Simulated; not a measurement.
# BP (F-43m):Ba_B, thermodynamic levels from a 54-atom cell

Aim: at which Fermi levels does Ba_B in BP (F-43m) change its charge? The model is a cell of 54 host atoms with 1 B taken out and 1 Ba put in.

Main program and level: unnamed code; place-levels on r2SCAN runs: charge-transition levels and formation energies with image-charge correction and potential alignment at the atomic sites; PAW set soft_1.

### 1. Starting point

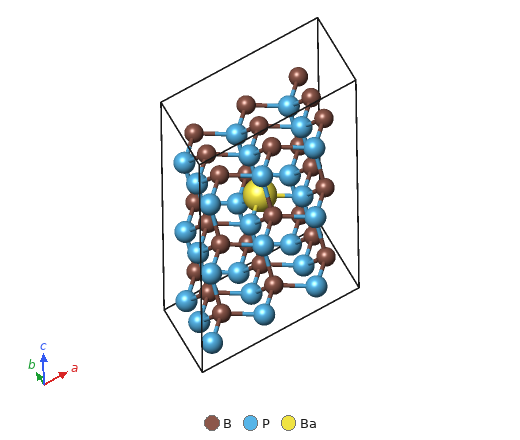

Start, viewed slightly off an axis; boron brown, phosphorus blue, barium yellow.

The cell holds 54 atoms: 26 B, 27 P and 1 Ba. Its edges and angles: a = 9.623 Å, b = 9.623 Å, c = 9.623 Å, α = 60.0°, β = 60.0°, γ = 60.0°. It derives from BP (space group F-43m). Nearest the centre at fractional (0.667, 0.333, 0.667): Ba47 at 0.00 Å, P22 at 1.96 Å, P40 at 1.96 Å, P24 at 1.96 Å, P28 at 1.96 Å, B41 at 3.21 Å, B35 at 3.21 Å, B29 at 3.21 Å.

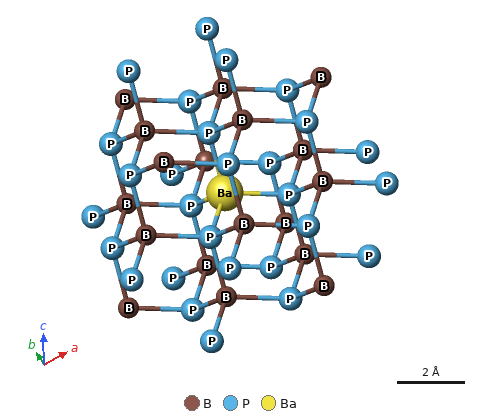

The atoms within 5 Å of the centre.

Known beforehand: the electronic dielectric constant, 9.31, and the static one, 9.42, computed on the host (DFPT, PBEsol, on the r2SCAN cell), and a cell off the functional's own equilibrium shifts the ionic part.

The cell's shortest repeat is 9.6 Å.

### 2. What was run first

A transition level is the Fermi level at which two charge states cost the same, so each charge needs its own total energy, at its own relaxed structure.

Each atom starts 0.05 Å or so off its site in a random direction: a symmetric start keeps its symmetry, and would miss off-centre moves and Jahn–Teller distortions. Forces are taken on a 2×2×2 shifted mesh. The cell holds 1 electron more than the neutral one, with a uniform background that keeps it neutral on the whole.

The sampling was tested on the host first: at the k-points planned (1x1x1 shifted 0.25 0.25 0.25) its energy lies 0.152 eV an atom from the dense-mesh value, so the final energies take a denser sampling.

One of the inputs; charge, spin and start change from state to state.

qm1.relax/input.yaml

```yaml
crystal:
  lattice:
    - [0.0, 6.80455623, 6.80455623]
    - [6.80455623, 0.0, 6.80455623]
    - [6.80455623, 6.80455623, 0.0]
  atoms:
    - { symbol: B, position: [0.0, 0.0, 0.0] }
    - { symbol: P, position: [0.25, 0.25, 0.25] }
[... 2 atom lines left out ...]
    - { symbol: B, position: [0.0, 0.0, 0.66666667] }
    - { symbol: P, position: [0.25, 0.25, 0.91666667] }
[... 2 atom lines left out ...]
    - { symbol: B, position: [0.0, 0.33333333, 0.33333333] }
    - { symbol: P, position: [0.25, 0.58333333, 0.58333333] }
    - { symbol: B, position: [0.0, 0.33333333, 0.66666667] }
[... 10 atom lines left out ...]
    - { symbol: P, position: [0.58333333, 0.25, 0.58333333] }
[... 1 atom line left out ...]
    - { symbol: P, position: [0.58333333, 0.25, 0.91666667] }
    - { symbol: B, position: [0.33333333, 0.33333333, 0.0] }
    - { symbol: P, position: [0.58333333, 0.58333333, 0.25] }
[... 1 atom line left out ...]
    - { symbol: P, position: [0.58333333, 0.58333333, 0.58333333] }
    - { symbol: B, position: [0.33333333, 0.33333333, 0.66666667] }
[... 5 atom lines left out ...]
    - { symbol: B, position: [0.33333333, 0.66666667, 0.66666667] }
[... 1 atom line left out ...]
    - { symbol: B, position: [0.66666667, 0.0, 0.0] }
[... 2 atom lines left out ...]
    - { symbol: P, position: [0.91666667, 0.25, 0.58333333] }
    - { symbol: B, position: [0.66666667, 0.0, 0.66666667] }
[... 1 atom line left out ...]
    - { symbol: B, position: [0.66666667, 0.33333333, 0.0] }
[... 1 atom line left out ...]
    - { symbol: B, position: [0.66666667, 0.33333333, 0.33333333] }
[... 1 atom line left out ...]
    - { symbol: Ba, position: [0.66666667, 0.33333333, 0.66666667] }
[... 3 atom lines left out ...]
    - { symbol: B, position: [0.66666667, 0.66666667, 0.33333333] }
[... 1 atom line left out ...]
    - { symbol: B, position: [0.66666667, 0.66666667, 0.66666667] }
    - { symbol: P, position: [0.91666667, 0.91666667, 0.91666667] }
  host:
    repeats: [3, 3, 3]
    atoms:
      - { symbol: B, position: [0.0, 0.0, 0.0] }
      - { symbol: P, position: [0.75, 0.75, 0.75] }
total_charge: -1
basis:
  ecutwfc: 500
  xc_grid: 2
hamiltonian:
  xc: r2scan
  pseudopotentials: { kind: paw, paw: { folder: soft_1 } }
kpoints:
  mp_grid: { grid: [2, 2, 2], shift: [0.5, 0.5, 0.5] }
scf:
  occupations: { method: fixed }
  max_iter: 80
output:
  forces: true
  charged_corrections:
    epsilon: 9.31
    static_epsilon: 9.42
    defect_position: [0.666667, 0.333333, 0.666667]
relax:
  f_tol: 0.02
  max_steps: 80
  random_displacement: { amplitude: 0.05, seed: 4102 }
checkpoint:
  write: "../qm1.relax.run"
  compress: false
  write_wavefunctions: true
  write_every: 100000
```

The run is started by

```bash
dft run input.yaml --threads 4 --pin off --max-ram 7536MiB --backend cpu --events-out ev --progress --plain --runs-dir out
```

The run of this state that the levels use, under r2SCAN:

qm1.point/input.yaml

```yaml
crystal:
  checkpoint: "../qm1.relax.run"
  host: checkpoint
total_charge: -1
basis:
  ecutwfc: 500
  xc_grid: 2
hamiltonian:
  xc: r2scan
  pseudopotentials: { kind: paw, paw: { folder: soft_1 } }
kpoints:
  mp_grid: { grid: [2, 2, 2], shift: [0.5, 0.5, 0.5] }
scf:
  occupations: { method: fixed }
  max_iter: 80
output:
  forces: true
  eigenvalues: true
  charged_corrections:
    epsilon: 9.31
    static_epsilon: 9.42
    defect_position: [0.666667, 0.333333, 0.666667]
  eigenstates: { localisation: true }
  populations: true
  band_densities: [{ bands: [v1, v1] }, { bands: [c1, c1] }]
  write_density: true
  write_potential: true
  volumetric_format: npy
  elf: true
checkpoint:
  read: "../qm1.relax.run"
  write: "../qm1.point.run"
  compress: false
  write_wavefunctions: false
  write_every: 100000
```

Relaxations under r2SCAN at a 2×2×2 shifted mesh; times on 4 threads of Intel Xeon 6975P-C (Granite Rapids), shared host:

```
charge  moment (μB)  occupations    outcome  steps  largest displacement against the far atoms (Å)     time
    −1            0        fixed  converged     13                                            0.88  1.8 min
     0            1        fixed  converged     20                                            0.87  7.6 min
    +1            0        fixed  converged     13                                            0.85    2 min
    +1            2        fixed  converged      9                                            0.83  4.1 min
    −1            2        fixed  converged     13                                            0.88  6.9 min
```

Single points under r2SCAN at a 2×2×2 shifted mesh; times on 4 threads of Intel Xeon 6975P-C (Granite Rapids), shared host:

```
charge  moment (μB)  occupations    outcome  time
    −1            0        fixed  converged  10 s
     0            1        fixed  converged  22 s
    +1            0        fixed  converged  10 s
    +1            2        fixed  converged  23 s
    −1            2        fixed  converged  23 s
```

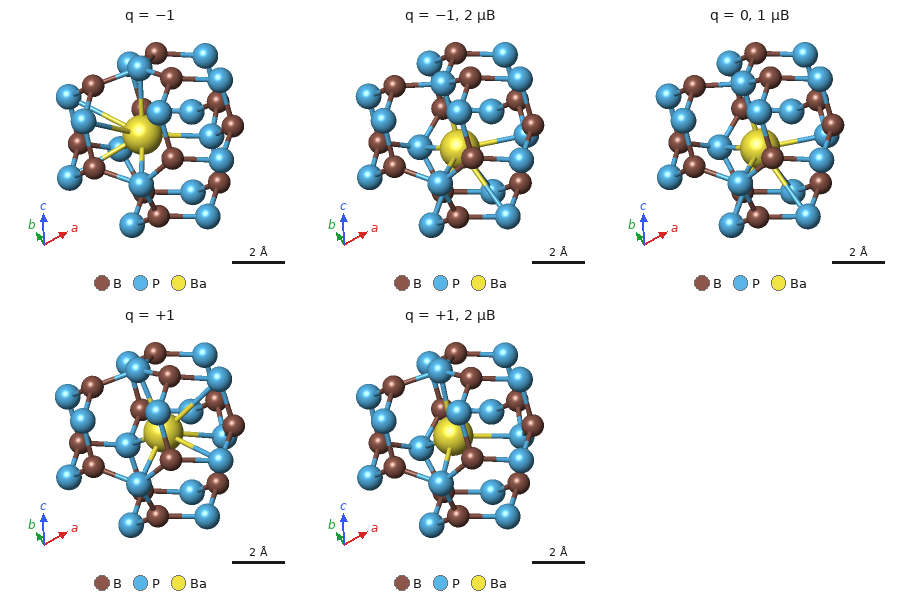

The structures near the centre after relaxation with r2SCAN, by charge.

Distances (Å) from Ba47 to the nearest atoms after relaxation with r2SCAN:

```
charge  moment (μB)      1.      2.      3.      4.      5.      6.
    −1            0  P 2.68  P 2.69  P 2.69  P 2.73  B 2.83  B 2.85
    −1            2  P 2.64  P 2.66  P 2.66  P 2.74  B 2.79  B 2.85
     0            1  P 2.66  P 2.66  P 2.66  P 2.74  B 2.81  B 2.84
    +1            0  P 2.63  P 2.63  P 2.63  P 2.74  B 2.79  B 2.83
    +1            2  P 2.69  P 2.69  P 2.69  P 2.72  B 3.09  B 3.15
```

### 3. place-levels, r2SCAN

A charged cell interacts with its images and the background, and its potential has another zero than the host's. place-levels removes the first by a point-charge model, screened by the static dielectric constant since the ions have relaxed around the charge, and the second by comparing potentials at atoms far from the defect.

The host is a run of the defect-free crystal in the same cutoffs, grids and k-points, so that basis and sampling errors cancel in part in the differences. The host is run in a cell of 2 atoms on a matching mesh. Its band edges are searched through the zone by a band path, so the gap is smaller than, or equal to, that on the mesh. Chemical potentials are energies per atom of B (alpha-rhombohedral (B12)) and Ba (bcc), run with the same functional and cutoff.

levels.point.yaml

```yaml
host:
  run: host.point.run
states: [qm1.point.run, q0_M1.point.run, qp1.point.run, qp1_M2.point.run, qm1_M2.point.run]
geometry_from:
  qm1.point.run: qm1.relax.run
  q0_M1.point.run: q0_M1.relax.run
  qp1.point.run: qp1.relax.run
  qp1_M2.point.run: qp1_M2.relax.run
  qm1_M2.point.run: qm1_M2.relax.run
  host.point.run: host.relax.run
chemical_potentials:
  B:
    energy: -156.554104
    dataset: <sha256 of the dataset>
  Ba:
    energy: -5964.59664
    dataset: "<sha256 of the dataset>"
epsilon: 9.31
static_epsilon: 9.42
vertical:
  - { from: qm1.point.run, to: qm1.point_neutral.run }
  - { from: qp1.point.run, to: qp1.point_neutral.run }
  - { from: qp1_M2.point.run, to: qp1_M2.point_neutral.run }
  - { from: qm1_M2.point.run, to: qm1_M2.point_neutral.run }
```

The run is started by

```bash
dft place-levels levels.point.yaml -- --threads 4 --pin off --max-ram 7536MiB
```

Numbers of over 12 decimals in the logs are rounded to 6 here.

Output:

```text
[... repeated set-up lines and file paths are left out, and long positions are rounded to six places ...]
(+1/0) 0.508 eV above the valence edge, 0.899 eV under the conduction edge
(0/-1) 1.038 eV above the valence edge, 0.369 eV under the conduction edge
formation energy of charge +1: +8.799 eV with the Fermi level at the valence edge
formation energy of charge 0: +9.307 eV with the Fermi level at the valence edge
formation energy of charge -1: +10.344 eV with the Fermi level at the valence edge
vertical -1 to 0: no energy, since no alignment is typed
  the change from vertical[0].from (qm1.point.run) to vertical[0].to (qm1.point_neutral.run): by its potential at epsilon 9.31 it stands at 0.575 0.160 0.493, with an rms radius of about 3.3 Å (1.1 2.2 2.2 Å across the planes of the cell's vectors); [...]
vertical +1 to 0: no energy, since no alignment is typed
  the change from vertical[1].from (qp1.point.run) to vertical[1].to (qp1.point_neutral.run): by its potential at epsilon 9.31 it stands at 0.504 0.249 0.514, with an rms radius of about 3.3 Å (2.3 1.0 2.2 Å across the planes of the cell's vectors); [...]
vertical +1 to 0: no energy, since no alignment is typed
  the change from vertical[2].from (qp1_M2.point.run) to vertical[2].to (qp1_M2.point_neutral.run): by its potential at epsilon 9.31 it stands at 0.570 0.244 0.583, with an rms radius of about 3.0 Å (2.0 1.7 1.5 Å across the planes of the cell's vectors); [...]
vertical -1 to 0: no energy, since no alignment is typed
  the change from vertical[3].from (qm1_M2.point.run) to vertical[3].to (qm1_M2.point_neutral.run): by its potential at epsilon 9.31 it stands at 0.563 0.225 0.503, with an rms radius of about 5.4 Å (3.3 3.4 2.5 Å across the planes of the cell's vectors); [...]
[...]
of states[1] (q0_M1.point.run): stability_check_not_made
  of states[0] (qm1.point.run): it parts from the run at its places by a charge that spreads by about 2.2 Å along one vector (1.4 Å or more is wide), by its potential at epsilon 9.31, taken for that of held ions (one typed too small widens it), where the cell [...]
  of states[3] (qp1_M2.point.run): it parts from the run at its places by a charge that spreads by about 2 Å along one vector (1.4 Å or more is wide), by its potential at epsilon 9.31, taken for that of held ions (one typed too small widens it), where the [...]
  of states[4] (qm1_M2.point.run): it parts from the run at its places by a charge that spreads by about 3.4 Å along one vector (1.4 Å or more is wide), by its potential at epsilon 9.31, taken for that of held ions (one typed too small widens it), where the [...]
  of vertical[0].from (qm1.point.run): it parts from the run at its places by a charge that spreads by about 2.2 Å along one vector (1.4 Å or more is wide), by its potential at epsilon 9.31, taken for that of held ions (one typed too small widens it), where [...]
  of vertical[0].to (qm1.point_neutral.run): band_overlap_at_count; stability_check_not_made
  of vertical[1].from (qp1.point.run): it parts from the run at its places by a charge that spreads by about 2.3 Å along one vector (1.4 Å or more is wide), by its potential at epsilon 9.31, taken for that of held ions (one typed too small widens it), where [...]
  of vertical[1].to (qp1.point_neutral.run): stability_check_not_made
  of vertical[2].from (qp1_M2.point.run): stability_check_not_made; [...]
  of vertical[2].to (qp1_M2.point_neutral.run): band_overlap_at_count; stability_check_not_made
  of vertical[3].from (qm1_M2.point.run): its moments are held at its close (magnetization.spin_locking), by a field of 0.549 eV a Bohr magneton, and its energy and levels are of the state that this holds: a run that lets them go can end lower; [...]
  of vertical[3].to (qm1_M2.point_neutral.run): stability_check_not_made
```

It took 0.39 s on 4 threads of Intel Xeon 6975P-C (Granite Rapids), shared host.

Levels between the charges placed, in eV above the valence top:

```
        gap (eV)  (+1/0)  (0/−1)
r2SCAN      1.41    0.51    1.04
```

Corrections by state:

```
charge  moment (μB)  image terms and alignment (eV)  band filling (eV)  ε used  over the lowest of its charge, as the program ranks them, band filling apart (eV)
    +1          0.0                           0.732                  -    9.42                                                                              0.000
     0          1.0                           0.000                  -       -                                                                              0.000
    −1          0.0                          -0.376                  -    9.42                                                                              0.000
    +1          2.0                           0.763                  -    9.42                                                                              0.091
    −1          2.0                          -0.380                  -    9.42                                                                              0.995
```

The charged structures listed were also run neutral, and place-levels reads from each pair, by the potential or the spins, how wide the charge is by which they differ; that can be the carrier of either run.

```
charge  rms radius (Å)  spread where it is widest against the cell (Å)  wide from (Å)  reading
    +1             3.3                                            2.26           1.36     wide
    −1             3.3                                            2.22           1.36     wide
```

The neutral runs of these pairs need not share the spin of the lowest neutral state, and very wide values only mean spread over the cell.

From the program's caveats on the states, each cut to its opening words:

- charge +1: it parts from the run at its places by a charge that spreads by about 2.3 Å along one vector (1.4 Å or more is wide), by its potential at epsilon 9.31, taken [...]
- charge +1: its alignment with the host at atomic sites is doubtful: the mean over the far sites moves by -0.0954 eV from their farther parts to their nearer, more than [...]
- charge +1: the far atoms show a dipole or second moment of the defect's charge, for which the correction takes or leaves out 0.474 eV: further moments aren't read, and [...]
- charge 0 (1 μB), +1 (2 μB), −1 (2 μB): flagged: stability check not made
- charge −1: it parts from the run at its places by a charge that spreads by about 2.2 Å along one vector (1.4 Å or more is wide), by its potential at epsilon 9.31, taken [...]
- charge −1: its alignment with the host at atomic sites is doubtful: the mean over the far sites moves by +0.1400 eV from their farther parts to their nearer, more than [...]
- charge +1 (2 μB): it parts from the run at its places by a charge that spreads by about 2 Å along one vector (1.4 Å or more is wide), by its potential at epsilon 9.31, taken for [...]
- charge +1 (2 μB): its alignment with the host at atomic sites is doubtful: the mean over the far sites moves by -0.1214 eV from their farther parts to their nearer, more than [...]
- charge −1 (2 μB): it parts from the run at its places by a charge that spreads by about 3.4 Å along one vector (1.4 Å or more is wide), by its potential at epsilon 9.31, taken [...]
- charge −1 (2 μB): its moments are held at its close (magnetization.spin_locking), by a field of 0.549 eV a Bohr magneton, and its energy and levels are of the state that this [...]
- charge −1 (2 μB): filled levels lie above empty ones at the fixed electron count

The host's formation energy from the elements is -0.484 eV per atom; it sets how far the chemical potentials can move.

Limit set by the element alone; other compounds of these elements are not counted. Chemical potentials from the elements' reference states: B 0.00 eV, P -0.97 eV, Ba 0.00 eV. Formation energies (B-rich), with the Fermi level at the valence top and at the conduction bottom (gap 1.41 eV):

```
charge  at valence top (eV)  at conduction bottom (eV)  correction included (eV)
    +1                 8.80                      10.21                      0.73
     0                 9.31                       9.31                      0.00
    −1                10.34                       8.94                     -0.38
```

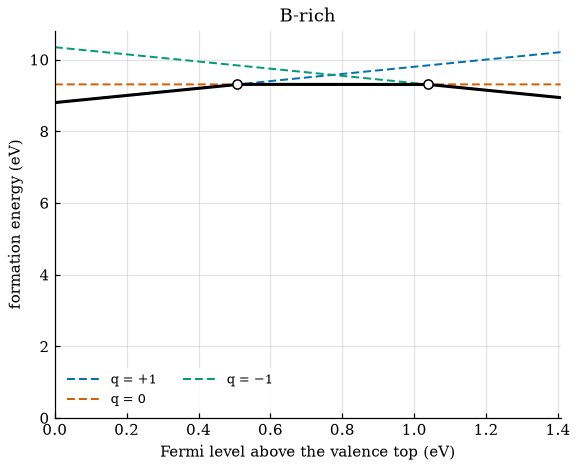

Formation energy against Fermi level; the thick line follows the lowest charge state and circles mark the transition levels.

Limit set by the element alone; other compounds of these elements are not counted. Chemical potentials from the elements' reference states: P 0.00 eV, B -0.97 eV, Ba 0.00 eV. Formation energy by charge state (P-rich; gap 1.41 eV):

```
charge  at valence top (eV)  at conduction bottom (eV)  correction included (eV)
    +1                 7.83                       9.24                      0.73
     0                 8.34                       8.34                      0.00
    −1                 9.38                       7.97                     -0.38
```

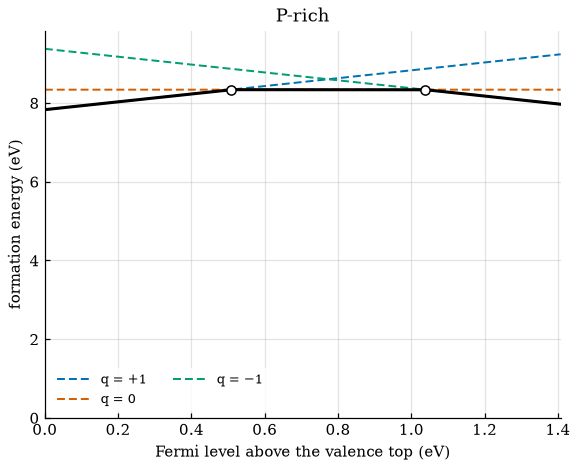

Formation energy against Fermi level; the thick line follows the lowest charge state and circles mark the transition levels.

### 4. What came out

| Quantity | Value |
| --- | --- |
| gap of the host | 1.41 eV (r2SCAN) |
| level (plus 1/0) | 0.51 eV above the valence top |
| level (0/minus 1) | 1.04 eV above the valence top |
| lowest of the charges placed, just above the valence top (0.02 eV) | +1 |
| lowest of the charges placed, just below the conduction bottom (0.02 eV) | −1 |
| lowest formation energy at mid-gap of the charges run, B-rich | 9.31 eV |
| lowest formation energy at mid-gap of the charges run, P-rich | 8.34 eV |

What this shows: Of the charges placed (−1, 0 and +1), the lowest changes at 0.51 eV (+1/0) and 1.04 eV (0/−1) above the valence top, in a gap of 1.41 eV. (+1/0) and (0/−1) lie nearer to a band edge than the share of the finite-size correction in them (0.73 and 0.38 eV), and that correction holds for a localised charge alone. Charges above +1 and below −1 were not placed, so these runs say nothing of levels that involve them. States placed: +1 at 0 μB and 2 μB; 0 at 1 μB; −1 at 0 μB and 2 μB. Other spin states or structures, where not listed, weren't placed. Ba is taken at its element; compounds, which aren't counted here, bound the chemical potentials and would shift these formation energies. The program doubts the alignment of potentials for at least one state, a sign that the cell is small. Keep in mind: r2SCAN makes the gap too small and tends to spread out bound carriers; spin–orbit coupling, which can matter with heavy atoms, is left out.

[Logs are printed without paths, hosts, clocks, repeated set-up lines and the standing remarks that a program may print on its own settings, such as how far it seeks lower states.]

[Hosts, paths, dates, database ids (printed as entryN), source tags and the programs' standing remarks are cut or masked in the printed files.]

[Where a table of states has a column of steps, it counts the stored structures, which are thinned; the runs took as many ionic steps or more.]

[A defect's name tells the site on which it was built; relaxed atoms can leave that site.]

[For some hosts the program warned that the k-mesh of the response run may be too coarse for force constants and the static dielectric constant; such warnings are not shown here.]
